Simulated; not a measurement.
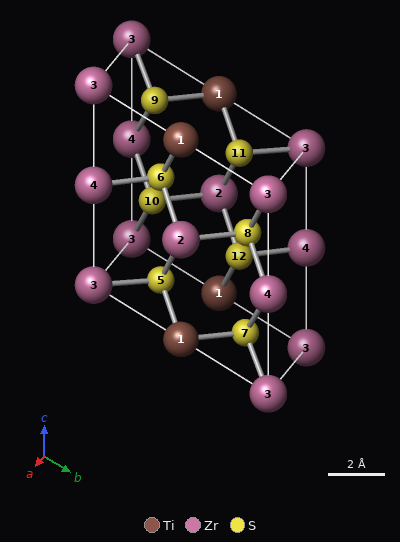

The input geometry (ball-and-stick view of the cell of the calculation, seen slightly off an axis; atoms are numbered from 1 in the order of the input). An atom can appear more than once, as a periodic image. Near neighbours in the periodic cell (some may lie outside the picture): Ti has 6 S at 2.50 Å; Zr has 6 S at 2.58 to 2.59 Å; S has 1 Ti at 2.50 Å and 2 Zr at 2.58 Å; S has 3 Zr at 2.59 Å.

Geometry relaxation of Zr3TiS8 (charge −1) (part 1 of 2)

Zr3TiS8 (defect cell, 12 atoms in the cell, total charge −1), computed with DFT, PBE, plane waves, PAW, spin-polarised.

The structure derives from a Materials Project entry. Some settings of this run were made unusual or wrong on purpose. Figures and captions count atoms from 1; the log counts them from 0 in places.

The input
```yaml
crystal:
  lattice:
    - [0.0, 0.0, 6.7579064593]
    - [-3.6852084528, -6.3829682768, 0.0]
    - [7.3704169056, 0.0, 0.0]
  atoms:
    - { symbol: Ti, position: [0.0, 0.5, 0.0], spin: 3.0 }
    - { symbol: Zr, position: [0.0, 0.5, 0.5] }
    - { symbol: Zr, position: [0.0, 0.0, 0.0] }
    - { symbol: Zr, position: [0.0, 0.0, 0.5] }
    - { symbol: S, position: [0.7910073836, 0.3385740893, 0.1614259107] }
    - { symbol: S, position: [0.7910073836, 0.3385740893, 0.6771481785] }
    - { symbol: S, position: [0.7910073836, 0.8228518215, 0.1614259107] }
    - { symbol: S, position: [0.7815946779, 0.8333333333, 0.6666666667] }
    - { symbol: S, position: [0.2089926164, 0.1771481785, 0.8385740893] }
    - { symbol: S, position: [0.2184053221, 0.1666666667, 0.3333333333] }
    - { symbol: S, position: [0.2089926164, 0.6614259107, 0.8385740893] }
    - { symbol: S, position: [0.2089926164, 0.6614259107, 0.3228518215] }
  host:
    lattice:
      - [3.6852084528, 0.0, 0.0]
      - [-1.8426042264, 3.1914841384, 0.0]
      - [0.0, 0.0, 6.7579064593]
    atoms:
      - { symbol: Zr, position: [0.0, 0.0, 0.0] }
      - { symbol: S, position: [0.6666666667, 0.3333333333, 0.7856835537] }
      - { symbol: S, position: [0.3333333333, 0.6666666667, 0.2143164463] }
total_charge: -1
basis:
  ecutwfc: 420
  xc_grid: 2
  ecutrho_ratio: 2
kpoints:
  mp_grid: { grid: [2, 2, 2], shift: [0.0, 0.0, 0.0] }
hamiltonian:
  xc: pbe
scf:
  occupations: { method: gaussian, width: 0.01 }
  max_iter: 80
output:
  forces: true
  eigenvalues: true
magnetization:
  spin_polarized: true
relax:
  adjacent_minimum: "off"
  f_tol: 0.025
  max_steps: 45
```

Machine: 4 threads of Arm Neoverse V1, 24 GiB of memory available, shared host.

Run as:
```bash
dft run input.yaml --threads 4 --pin off --max-ram 10240MiB --backend cpu --events-out ev --progress --plain --runs-dir out
```

Log
```
Warning: basis.ecutrho_ratio = 2 (ecutrho = 840 eV) is below the records' recommended 1680 eV
Warning: where an SCF of this run starts from atoms to list the orders of its open shells, Ti (site 0, from 0) starts with 2.00 μB on its 3d shell, in the place of the 3.00 μB that the deck gives it: its open shells can hold no more by Hund's first rule. To start from spheres of the given moment, type scf.initial_density.shell_occupations: []
settings of this run that can trade accuracy for cost: basis.ecutrho_ratio < 4. Do not mix this run's numbers with those of runs without the same settings; the input reference describes each key
The last accepted step is kept in [file] (removed where the run ends without a failure and the disk answers)
Engine: dft, aarch64-unknown-linux-gnu
Pseudopotentials: kind: paw
Pseudopotential: Ti, paw, valence charge 12, recommended cutoff 420 eV (normal), Ti.paw
Pseudopotential: Zr, paw, valence charge 12, recommended cutoff 420 eV (normal), Zr.paw
Pseudopotential: S, paw, valence charge 6, recommended cutoff 420 eV (normal), S.paw
Functional definition: PBE
  parameter kappa = 0.804
  parameter beta = 0.06672455060314922
  exchange = pbe_x(kappa = kappa, mu = beta*pi^2/3)
  correlation = pbe_c(beta = beta)
Crystal: 12 atoms, lattice volume = 317.927 Å³
Basis set: ecut = 420 eV, 6227 PW (Γ), exchange–correlation on 80×96×96 points (8 copies of the dense FFT grid, shifted against one another)
Bands: 62, of which v1, the nominal top of the filled ones, is band 49 counted from 1 (48 counted from 0)
Symmetry: 12 space group operations
Space group: P-3m1 (ITA 164), of the structure as read, at distance tolerance 6.8e-5 Å
Magnetic group: BNS 164.85 (UNI 1315), of the structure as read, at distance tolerance 6.8e-5 Å
k-points: 4 of 8
Non-local potential: Ti, projectors of the file, l = 0: 3, l = 1: 2, l = 2: 3, l = 3: 1
Non-local potential: Zr, projectors of the file, l = 0: 3, l = 1: 2, l = 2: 2, l = 3: 2
Non-local potential: S, projectors of the file, l = 0: 2, l = 1: 2, l = 2: 2
PAW form: soft (Blöchl's): semilocal exchange-correlation on the pseudo side does not see the compensation charge
PAW one-centre angular grid: Ti, 590 points (default); XC on 64 Gauss nodes
PAW one-centre angular grid: Zr, 590 points (default); XC on 64 Gauss nodes
PAW one-centre angular grid: S, 110 points (default); XC on 64 Gauss nodes
Initial density: superposition of atomic densities (chi_scale 0.1, normalization cell, long waves kept (reshape's long-wave potential 0.12 eV rms))
Starting moments: Σ|m| = 3 μB on 1 of 12 sites
Initial wavefunctions: pseudopotential atomic-orbital guess
Functional: x = pbe(κ = 0.804, μ = 0.2195149727645171), c = pbe(β = 0.06672455060314922)
SCF iter   1: F=—  HF=-22280.781703 eV  |F-HF|=—  |Δ(HF+E_count)|=         —  Δρ=2.59e-2 (↑2.59e-2 ↓1.93e-2)  dr2=9.61e0  dr2_m=6.28e-1  M=0.913 μB ∫|m|=1.386 μB  β_m=0.30  ethr=3.10e-3  ⟨swp⟩=6.1  Hψ=1949  notcnv=0
Mixer restart at iter 1: flushing history
preconditioner: auto → Kerker (q_TF=auto, 2.239 Å⁻¹)  [metal: Δε(μ)=0.007 eV  Ē_g=7.161 eV  σ=0.010 eV  W_gap=0.36  n_scr=70 (ndim 8)  ℏωp=16.8 eV  f_vac=0.111  D(μ)=31.04/eV (n_scr^D=392)]
spin=Collinear: Kerker preconditioning applied to the charge; magnetization (m = ρ↑ − ρ↓) channel mixes plain (no charge-response kernel on spin).
SCF iter   2: F=—  HF=-22280.078803 eV  |F-HF|=—  |Δ(HF+E_count)|=   7.03e-1  Δρ=1.82e-2 (↑1.82e-2 ↓1.46e-2)  dr2=5.51e0  dr2_m=3.17e-1  M=1.000 μB ∫|m|=1.389 μB  β_m=0.65  ethr=3.10e-3  ⟨swp⟩=2.0  Hψ=614  notcnv=0  defer=33
preconditioner: auto → Resta (q_TF=auto, 2.239 Å⁻¹)  ε∞=6.5  [insulator: Δε(μ)=0.046 eV  Ē_g=7.173 eV  σ=0.010 eV  W_gap=0.67  n_scr=70 (ndim 8)  ℏωp=16.8 eV  f_vac=0.102  D(μ)=19.28/eV (n_scr^D=198)  ε∞_Penn≈6.5]
spin=Collinear: Resta preconditioning applied to the charge; magnetization (m = ρ↑ − ρ↓) channel mixes plain (no charge-response kernel on spin).
SCF iter   3: F=—  HF=-22279.363293 eV  |F-HF|=—  |Δ(HF+E_count)|=   7.16e-1  Δρ=4.73e-3 (↑2.91e-3 ↓4.73e-3)  dr2=3.83e-1  dr2_m=1.36e-2  M=0.937 μB ∫|m|=1.201 μB  β_m=0.77  ethr=3.10e-3  ⟨swp⟩=2.5  Hψ=801  notcnv=0  defer=49
SCF iter   4: F=—  HF=-22279.405156 eV  |F-HF|=—  |Δ(HF+E_count)|=   4.19e-2  Δρ=1.74e-3 (↑1.59e-3 ↓1.74e-3)  dr2=9.54e-2  dr2_m=1.67e-3  M=0.855 μB ∫|m|=1.072 μB  β_m=0.88  ethr=3.95e-4  ⟨swp⟩=2.9  Hψ=848  notcnv=0  defer=55
SCF iter   5: F=—  HF=-22279.401949 eV  |F-HF|=—  |Δ(HF+E_count)|=         —  Δρ=1.08e-3 (↑1.08e-3 ↓8.51e-4)  dr2=1.39e-2  dr2_m=1.64e-3  M=0.748 μB ∫|m|=0.906 μB  β_m=0.88  ethr=9.83e-5  ⟨swp⟩=2.9  Hψ=787  notcnv=0  defer=56
Mixer restart at iter 5: flushing history
SCF iter   6: F=—  HF=-22279.413384 eV  |F-HF|=—  |Δ(HF+E_count)|=         —  Δρ=2.09e-3 (↑2.09e-3 ↓1.54e-3)  dr2=7.74e-3  dr2_m=8.39e-3  M=0.541 μB ∫|m|=0.696 μB  β_m=0.88  ethr=1.43e-5  ⟨swp⟩=2.9  Hψ=776  notcnv=0  defer=53
Mixer restart at iter 6: flushing history
SCF iter   7: F=—  HF=-22279.420810 eV  |F-HF|=—  |Δ(HF+E_count)|=   7.43e-3  Δρ=9.73e-4 (↑9.73e-4 ↓7.44e-4)  dr2=3.98e-3  dr2_m=1.78e-3  M=0.500 μB ∫|m|=0.630 μB  β_m=0.94  ethr=7.98e-6  ⟨swp⟩=3.0  Hψ=972  notcnv=0  defer=53
SCF iter   8: F=—  HF=-22279.422753 eV  |F-HF|=—  |Δ(HF+E_count)|=   1.94e-3  Δρ=3.25e-4 (↑3.25e-4 ↓3.03e-4)  dr2=2.83e-3  dr2_m=3.06e-5  M=0.500 μB ∫|m|=0.606 μB  β_m=0.79  ethr=4.10e-6  ⟨swp⟩=3.0  Hψ=976  notcnv=0  defer=53
SCF iter   9: F=—  HF=-22279.422213 eV  |F-HF|=—  |Δ(HF+E_count)|=   5.40e-4  Δρ=1.16e-4 (↑1.16e-4 ↓1.01e-4)  dr2=6.68e-5  dr2_m=2.35e-5  M=0.500 μB ∫|m|=0.604 μB  β_m=0.90  ethr=2.92e-6  ⟨swp⟩=2.0  Hψ=745  notcnv=0  defer=53
SCF iter  10: F=—  HF=-22279.422314 eV  |F-HF|=—  |Δ(HF+E_count)|=   1.01e-4  Δρ=4.89e-5 (↑2.30e-5 ↓4.89e-5)  dr2=2.03e-5  dr2_m=1.96e-6  M=0.500 μB ∫|m|=0.607 μB  β_m=0.95  ethr=6.88e-8  ⟨swp⟩=2.1  Hψ=919  notcnv=0  defer=53
SCF iter  11: F=—  HF=-22279.422333 eV  |F-HF|=—  |Δ(HF+E_count)|=   1.92e-5  Δρ=1.50e-5 (↑1.50e-5 ↓1.25e-5)  dr2=7.30e-6  dr2_m=6.61e-8  M=0.500 μB ∫|m|=0.606 μB  β_m=0.97  ethr=2.10e-8  ⟨swp⟩=2.0  Hψ=887  notcnv=0  defer=53
SCF iter  12: F=—  HF=-22279.422336 eV  |F-HF|=—  |Δ(HF+E_count)|=   2.92e-6  Δρ=2.07e-5 (↑1.71e-5 ↓2.07e-5)  dr2=3.48e-7  dr2_m=9.35e-7  M=0.500 μB ∫|m|=0.605 μB  β_m=0.99  ethr=7.52e-9  ⟨swp⟩=2.4  Hψ=769  notcnv=0  defer=53
SCF iter  13: F=—  HF=-22279.422336 eV  |F-HF|=—  |Δ(HF+E_count)|=   1.80e-7  Δρ=7.98e-6 (↑7.98e-6 ↓2.09e-6)  dr2=6.12e-7  dr2_m=3.04e-8  M=0.500 μB ∫|m|=0.606 μB  β_m=0.99  ethr=3.58e-10  ⟨swp⟩=2.4  Hψ=939  notcnv=0  defer=53
SCF iter  14: F=—  HF=-22279.422336 eV  |F-HF|=—  |Δ(HF+E_count)|=   3.74e-7  Δρ=3.17e-6 (↑3.17e-6 ↓1.80e-6)  dr2=1.97e-8  dr2_m=1.56e-8  M=0.500 μB ∫|m|=0.606 μB  β_m=0.95  ethr=3.58e-10  ⟨swp⟩=2.8  Hψ=970  notcnv=0  defer=53
SCF iter  15: F=-22279.422336 eV  HF=-22279.422336 eV  |F-HF|=6.45e-9  |Δ(HF+E_count)|=   7.72e-9  Δρ=6.80e-7 (↑4.47e-7 ↓6.80e-7)  dr2=7.55e-9  dr2_m=1.41e-10  M=0.500 μB ∫|m|=0.606 μB  ethr=2.03e-11  ⟨swp⟩=9.0  Hψ=2014  notcnv=0
SCF 1 converged in 15 iterations: F = -22279.422336 eV  dr2 = 7.55e-9
  greatest PAW one-centre occupation: 0.999 electrons in one spin orbital (limit 2), on the Ti atom at site 0 (counted from 0), in its partial waves of l = 0
relax step   1: F+E_penalty+E_count = -22279.42233629 eV  Δ(F+E_penalty+E_count) = +0.000e0 eV  max|allowed force component| = 1.513e-2 eV/Å  Δτ_max = 0.0000 Å  (15 SCF iters, dr2 threshold 1.56e-5 eV, accepted)
Initial density: handed on by an earlier stage of this run
Starting moments: Σ|m| = 3 μB on 1 of 12 sites; this step starts from the density that it was given
Initial wavefunctions: those handed on with the density
iter 1 solved again at ethr=1.23e-12 eV; its pass at ethr=3.10e-3 eV (dr2=1.19e-9 eV) is discarded
SCF iter   1: F=—  HF=-22279.422336 eV  |F-HF|=—  |Δ(HF+E_count)|=         —  Δρ=5.16e-7 (↑3.58e-7 ↓5.16e-7)  dr2=1.17e-9  dr2_m=4.30e-10  M=0.500 μB ∫|m|=0.606 μB  β_m=0.65  ethr=1.23e-12  ⟨swp⟩=1.9  Hψ=1550  notcnv=0
preconditioner: auto → Resta (q_TF=auto, 2.239 Å⁻¹)  ε∞=6.7  [insulator: Δε(μ)=0.087 eV  Ē_g=7.017 eV  σ=0.010 eV  W_gap=1.00  n_scr=70 (ndim 8)  ℏωp=16.8 eV  f_vac=0.147  D(μ)=0.00/eV (n_scr^D=0)  ε∞_Penn≈6.7]
spin=Collinear: Resta preconditioning applied to the charge; magnetization (m = ρ↑ − ρ↓) channel mixes plain (no charge-response kernel on spin).
SCF iter   2: F=-22279.422336 eV  HF=-22279.422336 eV  |F-HF|=1.24e-9  |Δ(HF+E_count)|=  2.22e-10  Δρ=2.91e-7 (↑1.97e-7 ↓2.91e-7)  dr2=1.66e-9  dr2_m=2.81e-11  M=0.500 μB ∫|m|=0.606 μB  ethr=1.21e-12  ⟨swp⟩=1.0  Hψ=1376  notcnv=0
SCF 2 converged in 2 iterations: F = -22279.422336 eV  dr2 = 1.66e-9
relax step   2: F+E_penalty+E_count = -22279.42233630 eV  Δ(F+E_penalty+E_count) = -5.013e-9 eV  max|allowed force component| = 1.513e-2 eV/Å  Δτ_max = 0.0000 Å  (2 SCF iters, accepted)
```

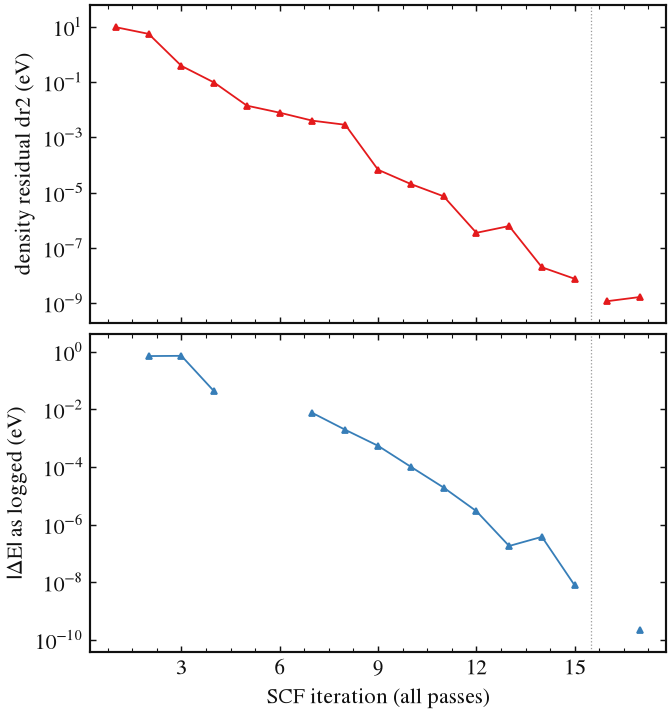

Convergence of the self-consistent field: density residual dr2 and size of the energy change against the SCF iteration. The dotted lines part the SCF passes of the relaxation: geometry steps, rejected trials and re-solves on a re-selected basis. The passes take 15 and 2 iterations.
